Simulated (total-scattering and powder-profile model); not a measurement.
# Reading a structure type from G(r)

The pair distribution function below belongs to a cubic compound of zinc and sulfur in the ratio 1 : 1. It was computed for neutrons, with data up to Q = 25 Å⁻¹. What is the structure, and how long is the edge of its cell?

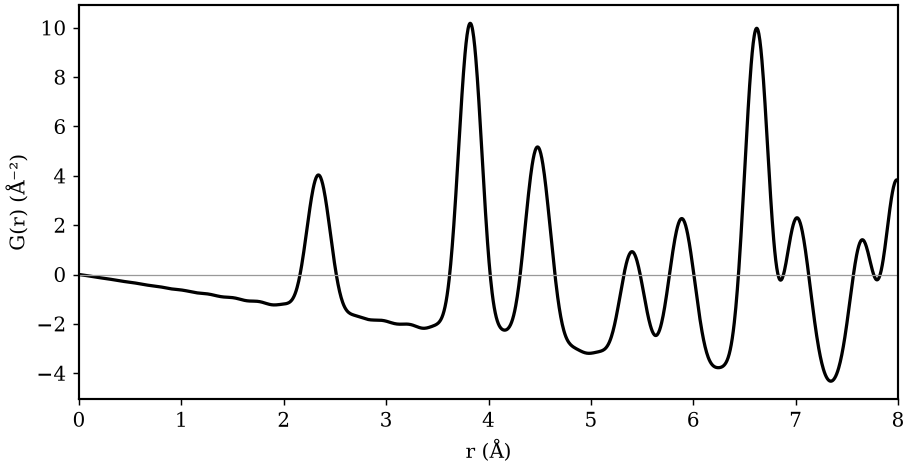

**Solution.** The first three peaks stand at 2.34 Å, 3.82 Å and 4.48 Å, in the ratio 1 : 1.63 : 1.91. For a compound AB the common cubic types give 1 : √2 : √3 (rock salt), 1 : 1.63 : 1.91 (zinc blende) and 1 : 1.15 : 1.63 (caesium chloride), so this is zinc blende. The edge is a = 4r₁/√3 = 5.40 Å; the structure of ZnS used for the curve has 5.404 Å.
